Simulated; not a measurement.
# F_O (+1) in a 72-atom cell of SiO2 (P3_121), part 2 of 2

One charge state (+1) of a substitutional impurity in SiO2 (P3_121), run in a cell of 72 host atoms with 1 O taken out and 1 F put in.

Plane-wave PAW DFT, r2SCAN; relaxation and single points of a defect supercell at fixed charge in a uniform background.

So far: Starting point; Geometry, r2SCAN.

## Step 3: Single point

Level of this step: plane-wave PAW DFT, r2SCAN; single point of a charged defect supercell on the structure relaxed with r2SCAN; PAW set soft_1.

Defect states can disperse in a cell of this size, so the energy is taken again at a 2×2×2 shifted mesh, on the relaxed structure. This run also reports how far each state near the gap is spread.

The sampling is now a 2×2×2 shifted mesh.

Contents of qp1.point/input.yaml:

```yaml
crystal:
  checkpoint: "../qp1.relax.run"
  host: checkpoint
total_charge: 1
basis:
  ecutwfc: 500
  xc_grid: 2
hamiltonian:
  xc: r2scan
  pseudopotentials: { kind: paw, paw: { folder: soft_1 } }
kpoints:
  mp_grid: { grid: [2, 2, 2], shift: [0.5, 0.5, 0.5] }
scf:
  occupations: { method: fermi_dirac, width: 0.01 }
  max_iter: 80
output:
  forces: true
  eigenvalues: true
  charged_corrections:
    epsilon: [2.49, 2.49, 2.52]
    static_epsilon: [4.64, 4.64, 4.86]
    defect_position: [0.293394, 0.427913, 0.558959]
  eigenstates: { localisation: true }
  populations: true
  band_densities: [{ bands: [v1, v1] }, { bands: [c1, c1] }]
  write_density: true
  write_potential: true
  volumetric_format: npy
checkpoint:
  read: "../qp1.relax.run"
  write: "../qp1.point.run"
  compress: false
  write_wavefunctions: false
  write_every: 100000
```

Command:

```console
$ dft run input.yaml --threads 4 --pin off --max-ram 15073MiB --backend cpu --events-out ev --progress --plain --runs-dir out
```

Numbers of over 12 decimals in the logs are rounded to 6 here.

The log of the run:

```text
[...]
crystal.checkpoint: the structure is that of <dir>, a `relax` run, at its step 7: its result, under r2scan at a charge of 1 e; 72 atoms read, 0 with a starting moment; crystal.structure_sha256 for this input is
[...]
Crystal: 72 atoms, lattice volume = 908.797 Å³
Basis set: ecut = 500 eV, 23025 PW (Γ), exchange–correlation on 144×144×160 points (8 copies of the dense FFT grid, shifted against one another)
Bands: 264, of which v1, the nominal top of the filled ones, is band 192 counted from 1 (191 counted from 0)
Symmetry: 1 space group operations
[...]
k-points: 4 of 8 (time reversal used)
[...]
Stability of the state it starts from, as read at its close in the unpolarized treatment: not read negative (Ritz values of 1 − χ₀K, real part plus size of imaginary part, from 0.95 to 1.4, by its mixing steps under no symmetry)
[...]
SCF iter   4: F=-42967.432413 eV  HF=-42967.432413 eV  |F-HF|=8.99e-9  |Δ(HF+E_count)|=   4.09e-8  Δρ=1.72e-6  dr2=2.56e-8  dr2_τ=1.18e-9  ethr=2.60e-11  ⟨swp⟩=13.5  Hψ=8481  notcnv=0
SCF 1 converged in 4 iterations: F = -42967.432413 eV  dr2 = 2.56e-8
[...]
SCF converged after 4 iterations
Free energy (F): -42967.432413 eV
[...]
Internal energy: -42967.432413 eV  (E = F + TS)
E sigma→0 (E₀):  -42967.432413 eV
Fermi energy:    5.415631 eV
[...]
--- Forces (eV/Å), atoms counted from 1 ---
  atom   1  Si    -0.00132294    -0.00093027    -0.00026342
  atom   2  Si    -0.00068189    -0.00324275    -0.00263724
  [... 1 atom left out ...]
  atom   4  O      0.00332851    -0.00116576     0.00454311
  [... 4 atoms left out ...]
  atom   9  O     -0.00079973     0.00074328    -0.00043098
  atom  10  Si    -0.00503486     0.00054263     0.00083256
  [... 3 atoms left out ...]
  atom  14  F     -0.00142287    -0.00748229    -0.00070742
  atom  15  O     -0.00202758     0.00956961    -0.00113157
  atom  16  O     -0.00328428     0.00416423    -0.00524671
  [... 9 atoms left out ...]
  atom  26  O      0.00656396     0.00081344    -0.00060375
  [... 3 atoms left out ...]
  atom  30  Si     0.00039373    -0.00301924     0.00235803
  [... 3 atoms left out ...]
  atom  34  O     -0.00331755    -0.00001609    -0.00264756
  atom  35  O      0.00426681    -0.00165232    -0.00166934
  [... 37 atoms left out ...]
  max |Σ_I F_I| component: 8.33e-4 eV/Å
[...]
F Makov-Payne    = n/a  (the rows are of the electrons' constant alone; dft place-levels tells what screens the charge)
[...]
--- Band table (eV) ---
[...]
[... further k-points left out ...]
--- Löwdin populations: 72 sites ---
  site symbol       q [e]
     0     Si      2.1934
     1     Si      2.1861
  [... 1 atom left out ...]
     3      O      6.7748
  [... 4 atoms left out ...]
     8      O      6.7735
     9     Si      2.1360
  [... 3 atoms left out ...]
    13      F      7.3920
    14      O      6.7730
    15      O      6.7730
  [... 9 atoms left out ...]
    25      O      6.7930
  [... 3 atoms left out ...]
    29     Si      2.1394
  [... 3 atoms left out ...]
    33      O      6.7736
    34      O      6.7703
  [... 37 atoms left out ...]
  spilling = 0.013511 (of n_electrons = 384.000000)
--- Band densities, each state counted as filled ---
  window                                       electrons  max residual (eV)  cut levels
  bands: [v1, v1]                               2.000000             3.4e-9           0
  bands: [c1, c1]                               2.000000             1.6e-4           0
```

Elapsed: 1.9 min, on 4 threads of Arm Neoverse V1, shared host; peak memory 5.4 GiB.

Under r2SCAN at a 2×2×2 shifted mesh the largest force component on this structure is 0.01 eV/Å.

States next to the filling edge at the first k-point, on the run's own zero (eigenstates.tsv). The participation number counts the atoms that a state is spread over, of 72; bands count from 0.

| spin | band | energy (eV) | occupation | participation | largest share on | share |
| --- | --- | --- | --- | --- | --- | --- |
| both | 186 | 1.873 | 2.00 | 27.9 | O72 | 0.09 |
| both | 187 | 1.946 | 2.00 | 28.9 | O5 | 0.08 |
| both | 188 | 1.959 | 2.00 | 29.8 | O59 | 0.08 |
| both | 189 | 1.996 | 2.00 | 33.1 | O25 | 0.07 |
| both | 190 | 2.024 | 2.00 | 30.6 | O18 | 0.06 |
| both | 191 | 2.044 | 2.00 | 25.4 | O41 | 0.08 |
| both | 192 | 9.096 | 0.00 | 27.0 | F14 | 0.10 |
| both | 193 | 9.804 | 0.00 | 46.8 | F14 | 0.05 |
| both | 194 | 10.091 | 0.00 | 52.4 | O9 | 0.04 |
| both | 195 | 10.302 | 0.00 | 52.6 | O13 | 0.04 |
| both | 196 | 10.697 | 0.00 | 41.9 | Si10 | 0.07 |

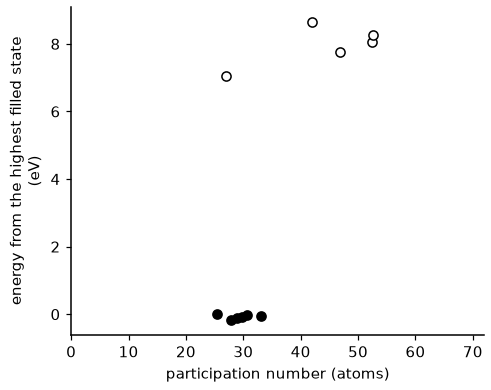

States next to the filling edge at the first k-point: energy against spread. Filled marks are occupied, open marks empty.

Under r2SCAN at the first k-point of a 2×2×2 shifted mesh, the highest filled state is spread over 25 of 72 atoms, and the lowest empty one, 7.05 eV above it, is spread over 27 of 72 atoms.

Valence electrons by atom (Löwdin), nearest atoms first, with the excess over far atoms of the same element, which can also hold differences between inequivalent host sites (the log counts sites from 0):

```csv
atom,distance from the centre (Å),electrons,excess
F14,0.11,7.392,-
Si30,1.76,2.139,-0.053
Si10,1.77,2.136,-0.057
O34,2.53,6.774,-0.014
O4,2.60,6.775,-0.012
O15,2.61,6.773,-0.014
O9,2.63,6.774,-0.014
O35,2.64,6.770,-0.017
```

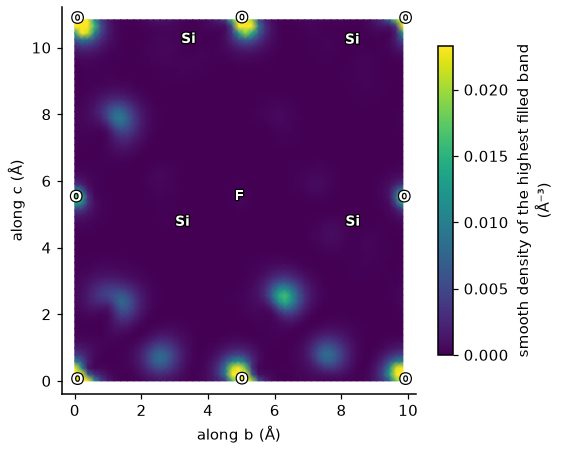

Smooth density of the highest filled band in the bc plane at fractional x = 0.293, through the centre, with atoms of Si and O and F within 0.45 Å of it.

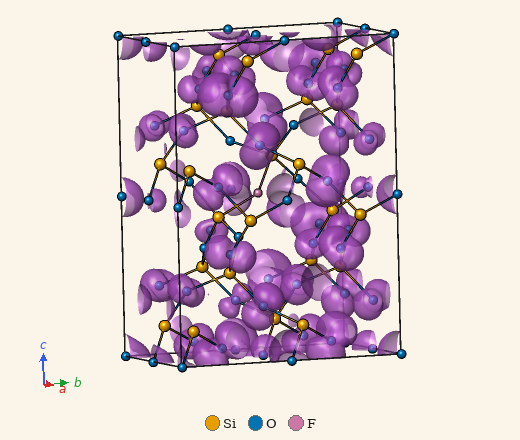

Surface of smooth density of the highest filled band = 0.0077 Å⁻³, which holds about 70 % of the integral of its size. Bonds to atoms that aren't drawn are left out.

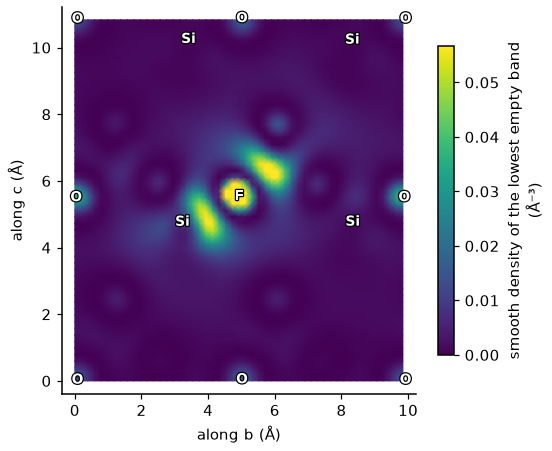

Smooth density of the lowest empty band in the bc plane at fractional x = 0.293, through the centre, with atoms of Si and O and F within 0.45 Å of it.

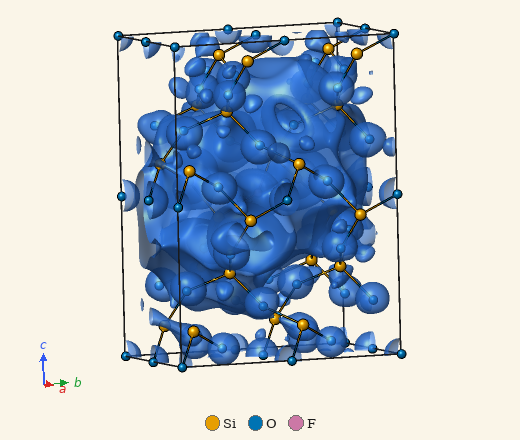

Surface of smooth density of the lowest empty band = 0.002 Å⁻³, which holds about 70 % of the integral of its size. Bonds to atoms that aren't drawn are left out.

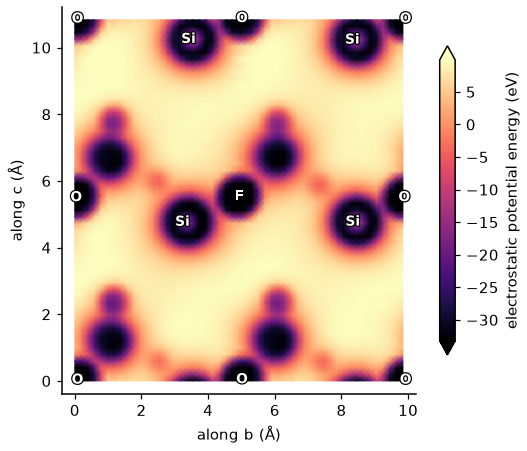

Electrostatic potential energy in the bc plane at fractional x = 0.293, through the centre, with atoms of Si and O and F within 0.45 Å of it. With pseudopotentials it is smooth inside the atoms' cores, unlike the true potential.

## Step 4: Results

```yaml
charge: +1
total_moment: none, the run has no spin polarisation
energy_gained_in_the_first_finished_relaxation_of_this_state_as_set_up: 4.85 eV, from the randomly displaced start
largest_displacement_from_the_ideal_sites: 0.16 Å
neighbours_of_f14: Si 1.74, Si 1.77, O 2.57, O 2.59, O 2.60, O 2.60, O 2.60, O 2.62 Å
move_of_f14_off_its_site: 0.11 Å
highest_filled_state_at_the_first_k_point: spread over 25 of 72 atoms
lowest_empty_state_at_the_first_k_point: 7.05 eV above it, spread over 27 of 72 atoms
```

**Reading.** At charge +1 the cell relaxes by 4.85 eV from its start (a figure that depends in part on that start) in its first finished relaxation; after the last one (r2SCAN) atoms stand up to 0.16 Å from the ideal sites; at the first k-point the highest filled state is spread over 25 of 72 atoms and the lowest empty one lies 7.05 eV above it. The energy fell by 4.848 eV from the randomly displaced start; against the sites as typed, Si10 ends farthest off, by 0.16 Å, once the mean shift is taken out. Keep in mind: r2SCAN makes the gap too small and tends to spread out bound carriers.

[Logs are printed without paths, hosts, clocks, repeated set-up lines and the standing remarks that a program may print on its own settings, such as how far it seeks lower states.]

[Hosts, paths, dates, database ids (printed as entryN), source tags and the programs' standing remarks are cut or masked in the printed files.]

[A defect's name tells the site on which it was built; relaxed atoms can leave that site.]

[For some hosts the program warned that the k-mesh of the response run may be too coarse for force constants and the static dielectric constant; such warnings are not shown here.]
